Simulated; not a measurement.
**Single-point calculation of FeCo3**

System: FeCo3 (P4/mmm, 4 atoms in the cell).
Method: DFT PBE, scalar-relativistic, plane waves, PAW, spin-polarised.

The structure derives from a Materials Project entry. It belongs to a series of runs on one base structure; here: functional: PBE. Figures and captions count atoms from 1; the log counts them from 0 in places.

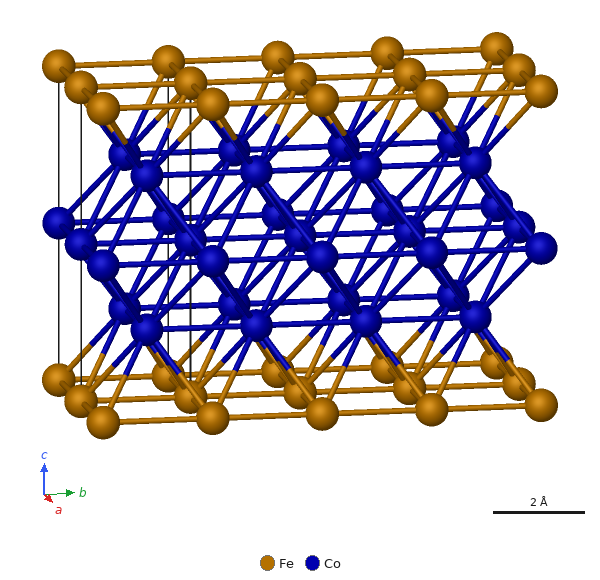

Fig. 1: The input geometry (ball-and-stick view of the cell of the calculation, repeated 2 × 4 × 1, seen slightly off an axis). An atom can appear more than once, as a periodic image. Near neighbours in the periodic cell (some may lie outside the picture): Fe has 8 Co at 2.50 Å and 4 Fe at 2.47 Å; Co has 8 Co at 2.46 to 2.47 Å and 4 Fe at 2.50 Å; Co has 12 Co at 2.46 to 2.47 Å.

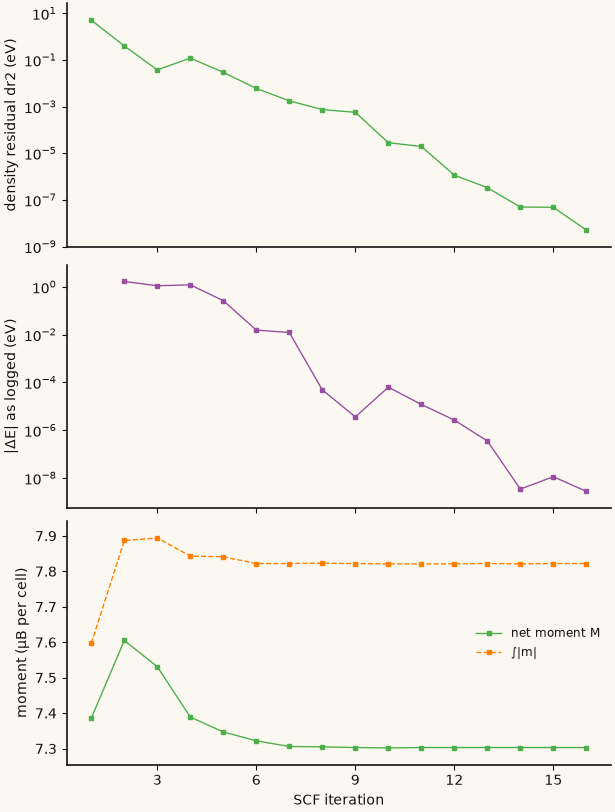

Fig. 2: Convergence of the self-consistent field: density residual dr2, size of the energy change and magnetic moment against the SCF iteration. The residual comes down, with one marked jump up, by a factor of about 3, at step 4. The net moment goes from 7.4 to 7.3 μB per cell.

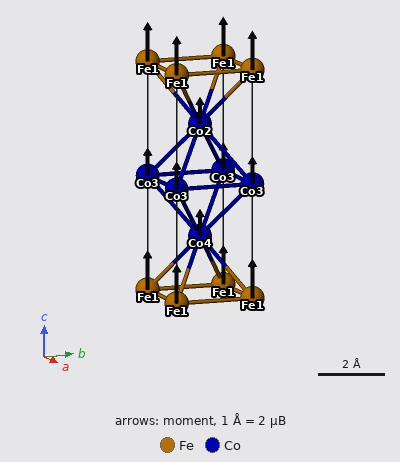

Fig. 3: Magnetic moments of the sites as black arrows (ball-and-stick view of the cell of the calculation, seen slightly off an axis; atoms are numbered from 1 in the order of the input); small moments hardly show. The run is collinear, so the axis drawn is arbitrary. Site moments: Fe1 (2.45 μB); Co3 (1.74 μB); Co2, Co4 (1.67 μB). They are counted near the atoms and needn't add up to the moment of the cell.

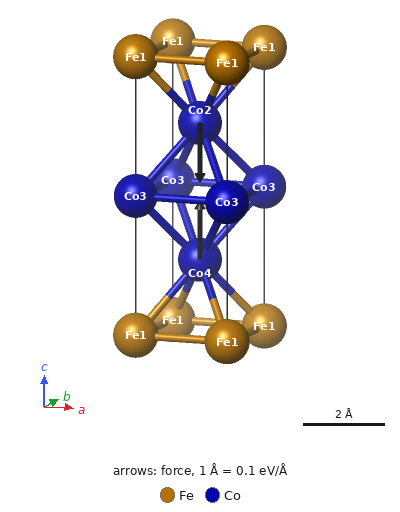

Fig. 4: Forces on the atoms as black arrows (ball-and-stick view of the cell of the calculation, seen slightly off an axis; atoms are numbered from 1 in the order of the input). The largest act on Co2, Co4 (0.15 eV/Å). The geometry is not a stationary point of this energy.

The input that produced these results follows, with the program's output.

Input file:
```yaml
crystal:
  lattice:
    - [2.46601, 0.0, 0.0]
    - [0.0, 2.46601, 0.0]
    - [0.0, 0.0, 7.063459]
  atoms:
    - { symbol: Fe, position: [0.0, 0.0, 0.0], spin: 3.1 }
    - { symbol: Co, position: [0.5, 0.5, 0.745404], spin: 2.09 }
    - { symbol: Co, position: [0.0, 0.0, 0.5], spin: 2.12 }
    - { symbol: Co, position: [0.5, 0.5, 0.254596], spin: 2.09 }
basis:
  ecutwfc: 420
kpoints:
  mp_grid: { grid: [16, 16, 6] }
hamiltonian:
  xc: pbe
scf:
  occupations: { method: gaussian, width: 0.1 }
output:
  forces: true
  stress: true
  eigenvalues: true
  populations: true
magnetization:
  spin_polarized: true
```

Launch command:
```bash
dft run input.yaml --threads 1 --pin off --max-ram 2560MiB --backend cpu --events-out ev --progress --plain --runs-dir out
```

Output:
```
Engine: dft, x86_64-unknown-linux-gnu
Pseudopotentials: kind: paw
Pseudopotential: Fe, paw, valence charge 16, recommended cutoff 420 eV (normal), Fe.paw
Pseudopotential: Co, paw, valence charge 17, recommended cutoff 420 eV (normal), Co.paw
Functional definition: PBE
  parameter kappa = 0.804
  parameter beta = 0.06672455060314922
  exchange = pbe_x(kappa = kappa, mu = beta*pi^2/3)
  correlation = pbe_c(beta = beta)
Crystal: 4 atoms, lattice volume = 42.954 Å³
Basis set: ecut = 420 eV, 807 PW (Γ), exchange–correlation on 36×36×96 points (8 copies of the dense FFT grid, shifted against one another)
Bands: 46, of which v1, the nominal top of the filled ones, is band 34 counted from 1 (33 counted from 0)
Symmetry: 16 space group operations
Space group: P4/mmm (ITA 123), of the structure as read, at distance tolerance 3.5e-5 Å
Magnetic group: BNS 123.339 (UNI 999), of the structure as read, at distance tolerance 3.5e-5 Å
k-points: 180 of 1536
Non-local potential: Fe, projectors of the file, l = 0: 3, l = 1: 2, l = 2: 3, l = 3: 1
Non-local potential: Co, projectors of the file, l = 0: 3, l = 1: 2, l = 2: 3, l = 3: 1
PAW form: soft (Blöchl's): semilocal exchange-correlation on the pseudo side does not see the compensation charge
PAW one-centre angular grid: Fe, 590 points (default); XC on 64 Gauss nodes
PAW one-centre angular grid: Co, 590 points (default); XC on 64 Gauss nodes
Initial density: superposition of atomic densities (chi_scale 0.1, normalization cell)
Starting moments: Σ|m| = 9.4 μB on 4 of 4 sites
Initial wavefunctions: pseudopotential atomic-orbital guess
Functional: x = pbe(κ = 0.804, μ = 0.2195149727645171), c = pbe(β = 0.06672455060314922)
SCF iter   1: F=—  HF=-19857.868088 eV  |F-HF|=—  |Δ(HF+E_count)|=         —  Δρ=9.42e-2 (↑9.42e-2 ↓6.63e-2)  dr2=5.13e0  dr2_m=6.61e-1  M=7.386 μB ∫|m|=7.597 μB  β_m=0.30  ethr=3.10e-3  ⟨swp⟩=5.6  Hψ=53383  notcnv=0  defer=256
Mixer restart at iter 1: flushing history
preconditioner: auto → Kerker (q_TF=auto, 2.938 Å⁻¹)  [metal: Δε(μ)=0.004 eV  Ē_g=9.063 eV  σ=0.100 eV  W_gap=0.02  n_scr=18 (ndim 8)  ℏωp=33.5 eV  f_vac=0.000  D(μ)=4.32/eV (n_scr^D=56)]
spin=Collinear: Kerker preconditioning applied to the charge; magnetization (m = ρ↑ − ρ↓) channel mixes plain (no charge-response kernel on spin).
SCF iter   2: F=—  HF=-19856.174586 eV  |F-HF|=—  |Δ(HF+E_count)|=    1.69e0  Δρ=2.52e-2 (↑2.52e-2 ↓2.51e-2)  dr2=4.03e-1  dr2_m=1.30e-1  M=7.605 μB ∫|m|=7.887 μB  β_m=0.35  ethr=3.10e-3  ⟨swp⟩=2.2  Hψ=27331  notcnv=0  defer=1489
SCF iter   3: F=—  HF=-19857.297486 eV  |F-HF|=—  |Δ(HF+E_count)|=    1.12e0  Δρ=1.40e-2 (↑1.14e-2 ↓1.40e-2)  dr2=3.79e-2  dr2_m=3.80e-2  M=7.531 μB ∫|m|=7.894 μB  β_m=0.56  ethr=6.02e-4  ⟨swp⟩=2.0  Hψ=19559  notcnv=0  defer=1491
SCF iter   4: F=—  HF=-19858.522250 eV  |F-HF|=—  |Δ(HF+E_count)|=    1.22e0  Δρ=1.39e-2 (↑1.02e-2 ↓1.39e-2)  dr2=1.22e-1  dr2_m=1.03e-2  M=7.389 μB ∫|m|=7.843 μB  β_m=0.56  ethr=5.66e-5  ⟨swp⟩=2.0  Hψ=31791  notcnv=0  defer=1489
SCF iter   5: F=—  HF=-19858.788747 eV  |F-HF|=—  |Δ(HF+E_count)|=   2.66e-1  Δρ=7.28e-3 (↑7.28e-3 ↓3.55e-3)  dr2=2.98e-2  dr2_m=2.70e-3  M=7.347 μB ∫|m|=7.841 μB  β_m=0.49  ethr=5.66e-5  ⟨swp⟩=2.0  Hψ=32399  notcnv=0  defer=1489
SCF iter   6: F=—  HF=-19858.804344 eV  |F-HF|=—  |Δ(HF+E_count)|=   1.56e-2  Δρ=2.30e-3 (↑2.30e-3 ↓2.01e-3)  dr2=6.09e-3  dr2_m=4.13e-4  M=7.322 μB ∫|m|=7.822 μB  β_m=0.72  ethr=4.45e-5  ⟨swp⟩=2.0  Hψ=27490  notcnv=0  defer=1498
SCF iter   7: F=—  HF=-19858.816754 eV  |F-HF|=—  |Δ(HF+E_count)|=   1.24e-2  Δρ=2.02e-3 (↑7.47e-4 ↓2.02e-3)  dr2=1.78e-3  dr2_m=2.49e-4  M=7.306 μB ∫|m|=7.822 μB  β_m=0.74  ethr=9.10e-6  ⟨swp⟩=2.3  Hψ=26961  notcnv=0  defer=1500
SCF iter   8: F=—  HF=-19858.816803 eV  |F-HF|=—  |Δ(HF+E_count)|=   4.90e-5  Δρ=1.07e-3 (↑3.43e-4 ↓1.07e-3)  dr2=7.53e-4  dr2_m=7.30e-5  M=7.305 μB ∫|m|=7.823 μB  β_m=0.87  ethr=2.66e-6  ⟨swp⟩=1.5  Hψ=18679  notcnv=0  defer=1494
SCF iter   9: F=—  HF=-19858.816800 eV  |F-HF|=—  |Δ(HF+E_count)|=   3.64e-6  Δρ=8.75e-4 (↑5.10e-4 ↓8.75e-4)  dr2=5.75e-4  dr2_m=1.68e-5  M=7.303 μB ∫|m|=7.822 μB  β_m=0.66  ethr=1.12e-6  ⟨swp⟩=2.0  Hψ=22038  notcnv=0  defer=1494
SCF iter  10: F=—  HF=-19858.816736 eV  |F-HF|=—  |Δ(HF+E_count)|=   6.36e-5  Δρ=1.78e-4 (↑1.78e-4 ↓1.63e-4)  dr2=2.86e-5  dr2_m=1.38e-6  M=7.302 μB ∫|m|=7.821 μB  β_m=0.83  ethr=8.59e-7  ⟨swp⟩=2.1  Hψ=22278  notcnv=0  defer=1494
SCF iter  11: F=—  HF=-19858.816748 eV  |F-HF|=—  |Δ(HF+E_count)|=   1.21e-5  Δρ=1.43e-4 (↑1.13e-4 ↓1.43e-4)  dr2=1.98e-5  dr2_m=7.10e-7  M=7.303 μB ∫|m|=7.821 μB  β_m=0.70  ethr=4.27e-8  ⟨swp⟩=2.0  Hψ=26780  notcnv=0  defer=1494
SCF iter  12: F=—  HF=-19858.816745 eV  |F-HF|=—  |Δ(HF+E_count)|=   2.67e-6  Δρ=3.79e-5 (↑3.03e-5 ↓3.79e-5)  dr2=1.16e-6  dr2_m=7.38e-8  M=7.303 μB ∫|m|=7.821 μB  β_m=0.73  ethr=2.96e-8  ⟨swp⟩=2.0  Hψ=21968  notcnv=0  defer=1494
SCF iter  13: F=—  HF=-19858.816746 eV  |F-HF|=—  |Δ(HF+E_count)|=   3.57e-7  Δρ=2.10e-5 (↑1.07e-5 ↓2.10e-5)  dr2=3.38e-7  dr2_m=2.33e-8  M=7.303 μB ∫|m|=7.822 μB  β_m=0.87  ethr=1.73e-9  ⟨swp⟩=2.0  Hψ=22617  notcnv=0  defer=1494
SCF iter  14: F=—  HF=-19858.816746 eV  |F-HF|=—  |Δ(HF+E_count)|=   3.46e-9  Δρ=1.09e-5 (↑4.09e-6 ↓1.09e-5)  dr2=5.01e-8  dr2_m=8.79e-9  M=7.303 μB ∫|m|=7.821 μB  β_m=0.93  ethr=5.05e-10  ⟨swp⟩=2.1  Hψ=22162  notcnv=0  defer=1494
SCF iter  15: F=—  HF=-19858.816746 eV  |F-HF|=—  |Δ(HF+E_count)|=   1.14e-8  Δρ=7.74e-6 (↑4.68e-6 ↓7.74e-6)  dr2=4.85e-8  dr2_m=2.56e-9  M=7.303 μB ∫|m|=7.822 μB  β_m=0.92  ethr=7.47e-11  ⟨swp⟩=2.0  Hψ=22942  notcnv=0  defer=1494
SCF iter  16: F=-19858.816746 eV  HF=-19858.816746 eV  |F-HF|=4.34e-9  |Δ(HF+E_count)|=   2.78e-9  Δρ=3.10e-6 (↑1.02e-6 ↓3.10e-6)  dr2=5.12e-9  dr2_m=7.88e-10  M=7.303 μB ∫|m|=7.822 μB  ethr=7.24e-11  ⟨swp⟩=6.5  Hψ=64059  notcnv=0
SCF 1 converged in 16 iterations: F = -19858.816746 eV  dr2 = 5.12e-9
  greatest PAW one-centre occupation: 1.002 electrons in one spin orbital (limit 2), on the Fe atom at site 0 (counted from 0), in its partial waves of l = 1
SCF converged after 16 iterations
Magnetization: 7.3027 μB (37.1513 up, 29.8487 down)
Absolute magnetization: 7.8232 μB (∫|ρ↑−ρ↓|, with the PAW one-centre terms)
Spin contamination: 0.1133 ħ² per cell (⟨S²⟩ above its minimum at these occupations)
Per-site moments (μB) at R_I (Å): [(2.445159359459055, 1.0172291249999998), (1.6707889402596972, 1.014220151917746), (1.738458666259799, 1.014220151917746), (1.6707889402596967, 1.014220151917746)]
Free energy (F): -19858.816746 eV
Harris-Foulkes:  -19858.816746 eV  (|F-HF|=4.34e-9)
Internal energy: -19858.796121 eV  (E = F + TS)
E sigma→0 (E₀):  -19858.806433 eV
Entropy (-TS):   -0.020625 eV (-5.156 meV/atom)
Fermi energy:    19.237685 eV
--- Per-component energies (eV) ---
  E_band       = -911.001791
  E_kinetic    = 1714.301532
  E_local      = -10487.190159  (includes V_loc(G=0)·N_el)
  E_nonlocal   = 1581.413360
  E_hartree    = 4407.480962
  E_xc         = -596.013984
  E_vxc        = -768.875280  (∫ρ·V_xc dr)
  E_paw        = -5912.485425  (= ΣΔE_a)
  E_vpaw       = -1765.614436  (= ΣTr[D̂ρ^β])
  E_aug_tail   = 0.001148  (compensation charges beyond the density's cutoff)
  E_ewald      = -10566.303556
  E_smearing   = -0.020625  (= −TS)
  E_closure    = -0.000000  (closes the sum)
  Σ components = -19858.816746   (vs F -19858.816746, Δ=0.00e0)
--- Forces (eV/Å), atoms counted from 1 ---
  atom   1  Fe    -0.00000000    -0.00000000     0.00000000
  atom   2  Co     0.00000000     0.00000000    -0.15336819
  atom   3  Co    -0.00000000     0.00000000     0.00000000
  atom   4  Co     0.00000000     0.00000000     0.15336819
  max |Σ_I F_I| component: 3.75e-30 eV/Å
--- Stress (GPa, compression-positive) ---
        7.912369       0.000000       0.000000
        0.000000       7.912369       0.000000
        0.000000       0.000000       7.607819
  P = ⅓ Tr σ = 7.8109 GPa (78.109 kbar)
--- Band table (eV; the first three rows and the last of 360) ---
  k-point 0 ↑: bands = ["-76.9741", "-76.8150", "-76.8096", "-68.9982", "-40.3088", "-40.1272", "-40.1272", "-40.0495", "-39.9943", "-39.9869", "-39.9869", "-39.9712", "-39.9712", "-35.0835", "-34.8723", "-34.8723", "10.0971", "12.9011", "12.9254", "13.8164", "14.5236", "15.4805", "15.4995", "16.5407", "16.5882", "16.5882", "16.9667", "16.9768", "17.5761", "17.5761", "17.6229", "17.6422", "17.6422", "17.6477", "18.0438", "18.1561", "18.5700", "18.9491", "18.9491", "21.5577", "28.8488", "34.3334", "34.3334", "38.7392", "38.7682", "38.7682"]
  k-point 1 ↑: bands = ["-76.9741", "-76.8150", "-76.8096", "-68.9982", "-40.3088", "-40.1272", "-40.1272", "-40.0500", "-39.9939", "-39.9870", "-39.9870", "-39.9712", "-39.9712", "-35.0835", "-34.8723", "-34.8723", "10.1884", "12.2035", "13.4935", "13.8370", "14.5526", "15.2393", "15.7493", "16.5030", "16.6153", "16.6153", "16.9955", "17.2234", "17.3324", "17.3324", "17.5877", "17.6559", "17.9089", "17.9089", "17.9958", "18.2048", "18.5611", "18.8967", "18.8967", "21.1079", "29.4316", "34.4778", "34.4778", "36.8515", "37.5982", "37.5982"]
  k-point 2 ↑: bands = ["-76.9741", "-76.8151", "-76.8095", "-68.9982", "-40.3086", "-40.1272", "-40.1272", "-40.0508", "-39.9932", "-39.9872", "-39.9872", "-39.9710", "-39.9710", "-35.0835", "-34.8723", "-34.8723", "10.4566", "11.5151", "13.7993", "13.8952", "14.6341", "15.0186", "15.9973", "16.3940", "16.6909", "16.6909", "17.1035", "17.1035", "17.1425", "17.4834", "17.6751", "17.8820", "17.9317", "18.2040", "18.2040", "18.2707", "18.5401", "18.7504", "18.7504", "20.0758", "30.8686", "34.7786", "34.8990", "34.8990", "36.5135", "36.5135"]
  k-point 179 ↓: bands = ["-74.8031", "-74.7274", "-74.7273", "-66.0597", "-38.2741", "-38.2741", "-38.1554", "-38.1554", "-38.1279", "-38.1008", "-38.1008", "-38.0344", "-38.0337", "-32.3562", "-32.3562", "-32.1630", "15.4054", "15.4815", "15.6337", "15.8846", "16.0306", "16.0306", "16.3503", "16.3503", "18.8366", "18.8366", "19.0734", "19.0734", "20.0708", "20.0834", "20.2659", "20.6300", "20.6832", "20.6835", "21.0056", "21.8192", "24.4583", "24.4583", "24.5653", "24.5653", "30.0457", "30.0922", "30.4531", "30.6228", "31.7055", "31.7055"]
--- Löwdin populations: 4 sites ---
  site symbol       q [e]    m [muB]
     0     Fe     15.7948     2.5015
     1     Co     16.7695     1.6622
     2     Co     16.7734     1.7233
     3     Co     16.7695     1.6622
  spilling = 0.013325 (of n_electrons = 67.000000)
```

File populations.tsv:
```
# site	symbol	l	j	q_up	q_dn
# orbitals = lowdin
# n_electrons = 67.000000
# spilling = 0.013325
0	Fe	0_3S	-	0.992722	0.993058
0	Fe	0_4S	-	0.451915	0.476990
0	Fe	1_3P	-	2.998428	2.998019
0	Fe	2_3D	-	4.705096	2.178586
1	Co	0_3S	-	0.993151	0.993346
1	Co	0_4S	-	0.453271	0.492234
1	Co	1_3P	-	2.998732	2.998450
1	Co	2_3D	-	4.770682	3.069644
2	Co	0_3S	-	0.993130	0.993458
2	Co	0_4S	-	0.463653	0.496471
2	Co	1_3P	-	2.998722	2.998575
2	Co	2_3D	-	4.792840	3.036520
3	Co	0_3S	-	0.993151	0.993346
3	Co	0_4S	-	0.453271	0.492234
3	Co	1_3P	-	2.998732	2.998450
3	Co	2_3D	-	4.770682	3.069644
```

Summary:

| quantity | value |
| --- | --- |
| outcome | converged |
| space group (tolerance 0.01 Å) | P4/mmm (123) |
| electrons treated | 67 |
| free energy | −19858.8167 eV |
| Fermi energy | 19.238 eV |
| gap on the k-point mesh | none (metallic) |
| net moment of the cell | 7.30 μB |
| integrated absolute moment | 7.82 μB |
| pressure | 7.81 GPa |
| largest force (length of the vector) | 0.153 eV/Å |
| hardware | 1 thread of Intel Xeon @ 2.50GHz (Skylake/Cascade Lake), 189 GiB of memory available, shared host |
| wall time | 2.4 min |
| peak memory | 0.85 GiB |

Notes:

The cell is under a pressure of 7.8 GPa at this level, so it is not at its equilibrium volume.
